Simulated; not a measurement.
## Single-point calculation of Al15Ga16ReAs32 (charge +1) (part 1 of 3)

System: Al15Ga16ReAs32 (defect cell, 64 atoms in the cell, total charge +1).
Method: DFT PBE, scalar-relativistic, plane waves, PAW, spin-polarised.

The structure derives from a Materials Project entry.

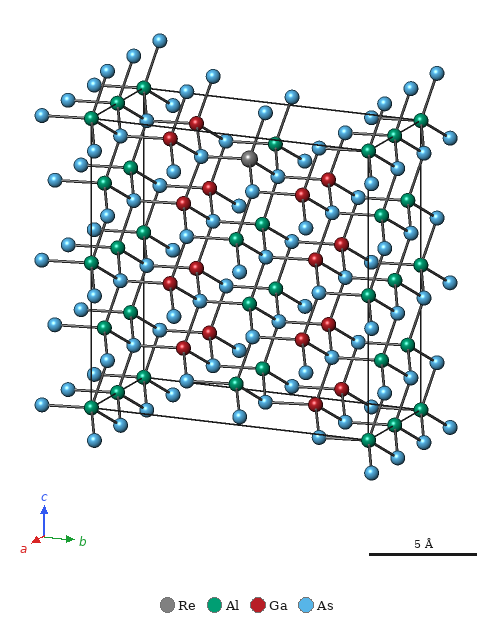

Fig. 1: The structure (ball-and-stick view of the cell of the calculation, seen slightly off an axis; bonded neighbours outside the cell are drawn too). An atom can appear more than once, as a periodic image.

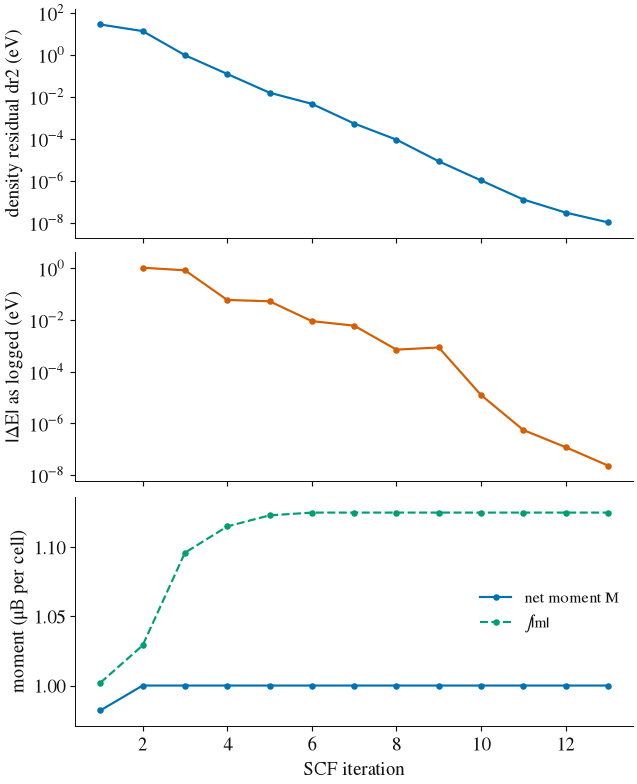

Fig. 2: Convergence of the self-consistent field: density residual dr2, size of the energy change and magnetic moment against the SCF iteration. The residual falls at every step. The net moment stays at 1.0 μB per cell.

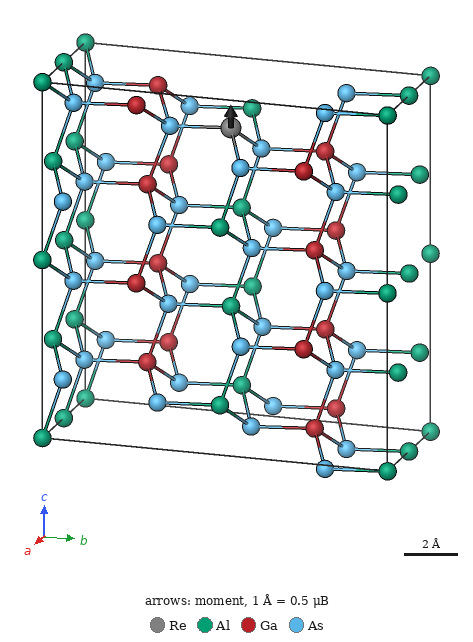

Fig. 3: Magnetic moments of the sites as black arrows (ball-and-stick view of the cell of the calculation, seen slightly off an axis); small moments hardly show. The run is collinear, so the axis drawn is arbitrary. Site moments: Re1 (0.46 μB). They are counted near the atoms and needn't add up to the moment of the cell. Atoms are counted from 1 in the order of the input.

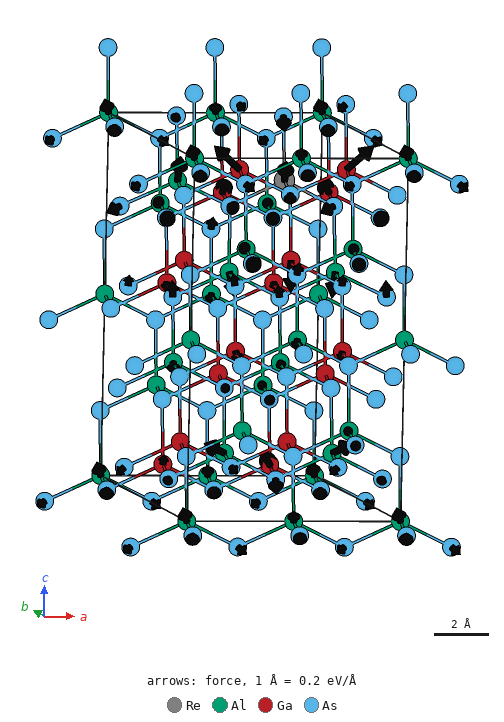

Fig. 4: Forces on the atoms as black arrows (ball-and-stick view of the cell of the calculation, seen slightly off an axis; bonded neighbours outside the cell are drawn too); the smallest are left out. The largest act on Ga17, Ga18 (0.29 eV/Å); Al2 (0.26 eV/Å); Ga19 (0.25 eV/Å); Re1 (0.24 eV/Å), among others. Atoms are counted from 1 in the order of the input and aren't labelled in the picture. The geometry is not a stationary point of this energy.

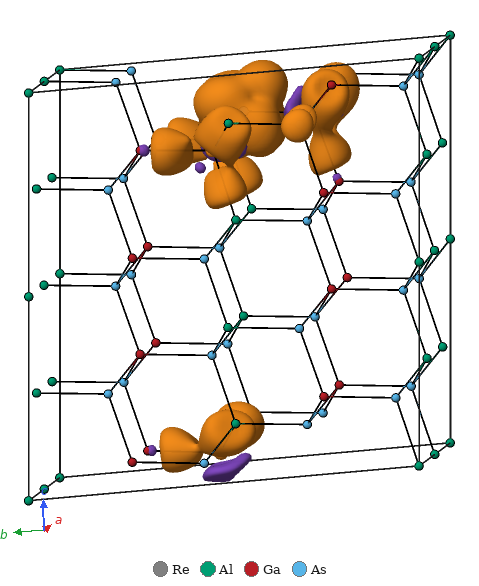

Fig. 5: Isosurfaces of the spin density at +0.003 (orange) and −0.003 e/Å³ (purple), seen at an oblique angle. Sticks mark near contacts. The outline is the calculation cell. The spin density sits on Re: +0.5 μB in one cell of 64 atoms. The cell of the calculation (64 atoms) carries 1.0 μB net. In a PAW calculation such maps are meaningful between the atoms, not at the nuclei.

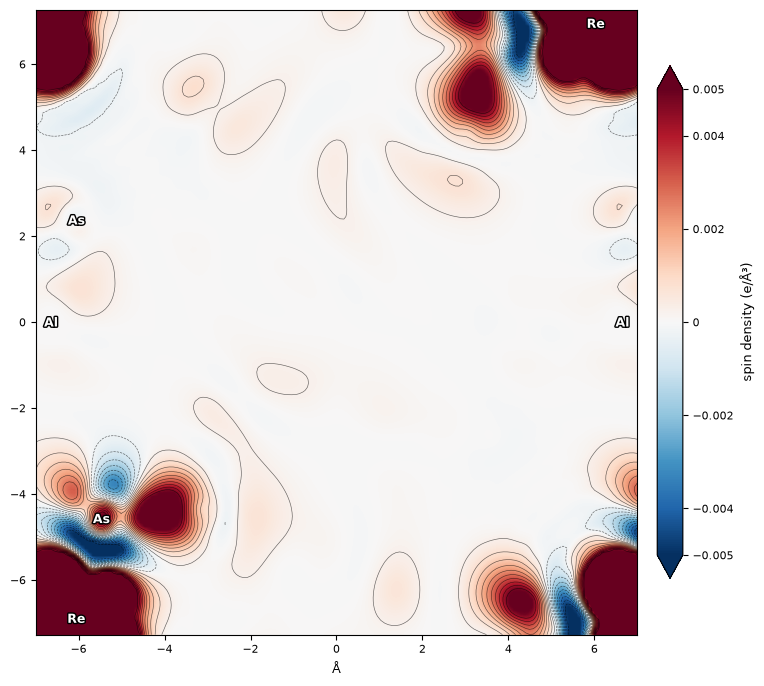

Fig. 6: Magnetisation density (up minus down) on the (100) plane of the calculation cell. The spin density sits on Re: +0.5 μB in one cell of 64 atoms. The cell of the calculation (64 atoms) carries 1.0 μB net.

These pictures come from the run below.

### Input
```yaml
crystal:
  lattice:
    - [-8.022645, 0.0, 1.0e-06]
    - [2.005661, 1.157969, -13.091757]
    - [1.0e-06, -13.895629, 1.0e-06]
  atoms:
    - { symbol: Re, position: [0.6257208697, 0.4999187207, 0.8764616479], spin: 0.2 }
    - { symbol: Al, position: [0.1251178928, 0.4990000608, 0.8753177606] }
    - { symbol: Al, position: [0.3761725607, 0.4998916502, 0.6242696166] }
    - { symbol: Al, position: [0.2502487644, 0.0004621148, 0.7500590957] }
    - { symbol: Al, position: [0.8731758688, 0.4993753896, 0.6237271635] }
    - { symbol: Al, position: [0.7504885728, 0.0006330621, 0.7497197441] }
    - { symbol: Al, position: [0.1244646218, 0.5002609363, 0.3748175726] }
    - { symbol: Al, position: [0.0001812953, 0.0003023117, 0.4999216248] }
    - { symbol: Al, position: [0.6245860384, 0.5001705059, 0.3748491862] }
    - { symbol: Al, position: [0.4997669663, 0.0011344414, 0.5000083613] }
    - { symbol: Al, position: [0.8758526313, 0.4993508509, 0.1247289691] }
    - { symbol: Al, position: [0.749782619, -2.20351e-05, 0.2493905807] }
    - { symbol: Al, position: [0.3725362018, 0.5000720339, 0.1249460706] }
    - { symbol: Al, position: [0.2499288664, 0.0001744814, 0.2496921945] }
    - { symbol: Al, position: [0.4999530876, 0.0003349048, -0.0001286657] }
    - { symbol: Al, position: [-0.0001458014, 0.0006289905, -0.0003310447] }
    - { symbol: Ga, position: [0.8126966037, 0.2496876299, 0.9376636252] }
    - { symbol: Ga, position: [0.3130950759, 0.2500132245, 0.9377710178] }
    - { symbol: Ga, position: [0.5628962431, 0.2505676201, 0.6876279705] }
    - { symbol: Ga, position: [0.4380450296, 0.7495480379, 0.8126230903] }
    - { symbol: Ga, position: [0.0633508895, 0.2499781795, 0.6875961675] }
    - { symbol: Ga, position: [0.9367879882, 0.749902453, 0.8122297452] }
    - { symbol: Ga, position: [0.3124372092, 0.2497226887, 0.4373446113] }
    - { symbol: Ga, position: [0.1877257446, 0.7498139288, 0.5625217396] }
    - { symbol: Ga, position: [0.8127696122, 0.2491984548, 0.4370554561] }
    - { symbol: Ga, position: [0.6877673477, 0.7504626804, 0.5626292377] }
    - { symbol: Ga, position: [0.0627235061, 0.2494120356, 0.1876070698] }
    - { symbol: Ga, position: [0.9375598835, 0.7495565636, 0.3124781148] }
    - { symbol: Ga, position: [0.5627220363, 0.2497776662, 0.1878032787] }
    - { symbol: Ga, position: [0.437576504, 0.7501000617, 0.3125826825] }
    - { symbol: Ga, position: [0.6872772769, 0.7500675953, 0.061953924] }
    - { symbol: Ga, position: [0.187172997, 0.7501190905, 0.0622614601] }
    - { symbol: As, position: [0.9533565777, 0.8134559792, 0.9838936775] }
    - { symbol: As, position: [0.4532034031, 0.8132753224, 0.9840806098] }
    - { symbol: As, position: [0.7033404917, 0.8135128658, 0.7341231257] }
    - { symbol: As, position: [0.5801048646, 0.317851255, 0.8599098955], spin: 0.2 }
    - { symbol: As, position: [0.20395881, 0.8128290126, 0.7340087615] }
    - { symbol: As, position: [0.078823978, 0.3124411001, 0.8592257491] }
    - { symbol: As, position: [0.4537249662, 0.8138942666, 0.4843942566] }
    - { symbol: As, position: [0.3287379038, 0.313041894, 0.6088605947] }
    - { symbol: As, position: [0.9537159166, 0.813055786, 0.4840785917] }
    - { symbol: As, position: [0.8289222146, 0.3122408686, 0.6088116232] }
    - { symbol: As, position: [0.2033547117, 0.8129700382, 0.2339989711] }
    - { symbol: As, position: [0.0786425532, 0.3132084159, 0.3590182056] }
    - { symbol: As, position: [0.7033234346, 0.8126421642, 0.2341628986] }
    - { symbol: As, position: [0.5786007972, 0.3130489209, 0.3593744743] }
    - { symbol: As, position: [0.8287565292, 0.3124955119, 0.1094904725] }
    - { symbol: As, position: [0.3285895393, 0.3129367276, 0.1096146093] }
    - { symbol: As, position: [0.7646433481, 0.0614258368, 0.9212232505] }
    - { symbol: As, position: [0.2656148043, 0.0617260078, 0.9216000967] }
    - { symbol: As, position: [0.5155164752, 0.0623164516, 0.6719870828] }
    - { symbol: As, position: [0.3971480369, 0.5597530021, 0.7984288049], spin: 0.2 }
    - { symbol: As, position: [0.0160556925, 0.0618703056, 0.6715107238] }
    - { symbol: As, position: [0.8834486211, 0.5597059996, 0.797827384], spin: 0.2 }
    - { symbol: As, position: [0.2650793764, 0.0617931206, 0.4212589771] }
    - { symbol: As, position: [0.140187546, 0.5617729832, 0.5471224726] }
    - { symbol: As, position: [0.765262686, 0.0611621262, 0.4212211927] }
    - { symbol: As, position: [0.640375719, 0.562395705, 0.5460837913] }
    - { symbol: As, position: [0.0152613011, 0.0614310353, 0.171354507] }
    - { symbol: As, position: [0.8893640256, 0.5615345907, 0.2965012916] }
    - { symbol: As, position: [0.5152669732, 0.0617539686, 0.1714798903] }
    - { symbol: As, position: [0.3905689002, 0.5620684575, 0.296918274] }
    - { symbol: As, position: [0.6391060831, 0.5603728044, 0.0442758229], spin: 0.2 }
    - { symbol: As, position: [0.1396525899, 0.5619288638, 0.0462469351] }
magnetization:
  spin_polarized: true
total_charge: 1
basis:
  ecutwfc: 420
  fft_grid_basis: typed
kpoints:
  mp_grid: { grid: [2, 1, 1] }
hamiltonian:
  xc: pbe
  pseudopotentials: { kind: paw }
scf:
  occupations: { method: gaussian, width: 0.05 }
output:
  forces: true
  stress: false
  eigenvalues: true
  bader: true
  write_density: true
  volumetric_format: npy
  populations: true
```

Launch command:
```bash
dft run input.yaml --threads 8 --pin off --max-ram 16384MiB --backend cpu --events-out ev --progress --plain --runs-dir out
```

### The program's output
```
Engine: dft, aarch64-unknown-linux-gnu
Pseudopotentials: kind: paw
Pseudopotential: Re, paw, valence charge 15, recommended cutoff 420 eV (normal), Re.paw
Pseudopotential: Al, paw, valence charge 3, recommended cutoff 420 eV (normal), Al.paw
Pseudopotential: Ga, paw, valence charge 13, recommended cutoff 420 eV (normal), Ga.paw
Pseudopotential: As, paw, valence charge 15, recommended cutoff 420 eV (normal), As.paw
Functional definition: PBE
  parameter kappa = 0.804
  parameter beta = 0.06672455060314922
  exchange = pbe_x(kappa = kappa, mu = beta*pi^2/3)
  correlation = pbe_c(beta = beta)
Crystal: 64 atoms, lattice volume = 1459.465 Å³
Basis set: ecut = 420 eV, 28541 PW (Γ), exchange–correlation on 108×180×192 points (8 copies of the dense FFT grid, shifted against one another)
Bands: 449, of which v1, the nominal top of the filled ones, is band 374 counted from 1 (373 counted from 0)
Symmetry: 1 space group operations
Space group: P1 (ITA 1), of the structure as read, at distance tolerance 1.1e-4 Å
Magnetic group: BNS 1.1 (UNI 1), of the structure as read, at distance tolerance 1.1e-4 Å
k-points: 2
Non-local potential: Re, projectors of the file, l = 0: 3, l = 1: 2, l = 2: 2, l = 3: 1
Non-local potential: Al, projectors of the file, l = 0: 2, l = 1: 2, l = 2: 1
Non-local potential: Ga, projectors of the file, l = 0: 2, l = 1: 2, l = 2: 3, l = 3: 1
Non-local potential: As, projectors of the file, l = 0: 2, l = 1: 2, l = 2: 3, l = 3: 1
PAW form: soft (Blöchl's): semilocal exchange-correlation on the pseudo side does not see the compensation charge
PAW one-centre angular grid: Re, 590 points (default); XC on 64 Gauss nodes
PAW one-centre angular grid: Al, 110 points (default); XC on 64 Gauss nodes
PAW one-centre angular grid: Ga, 590 points (default); XC on 64 Gauss nodes
PAW one-centre angular grid: As, 590 points (default); XC on 64 Gauss nodes
Initial density: superposition of atomic densities (chi_scale 0.1, normalization cell)
Starting moments: Σ|m| = 1 μB on 5 of 64 sites
Initial wavefunctions: pseudopotential atomic-orbital guess
Functional: x = pbe(κ = 0.804, μ = 0.2195149727645171), c = pbe(β = 0.06672455060314922)
```

Run time: the run behind this (64 atoms in its input) took 3.7 min (wall time) on 8 threads of Arm Neoverse V1, with a peak memory of 9.6 GiB. The host was shared, and the program was a development build.
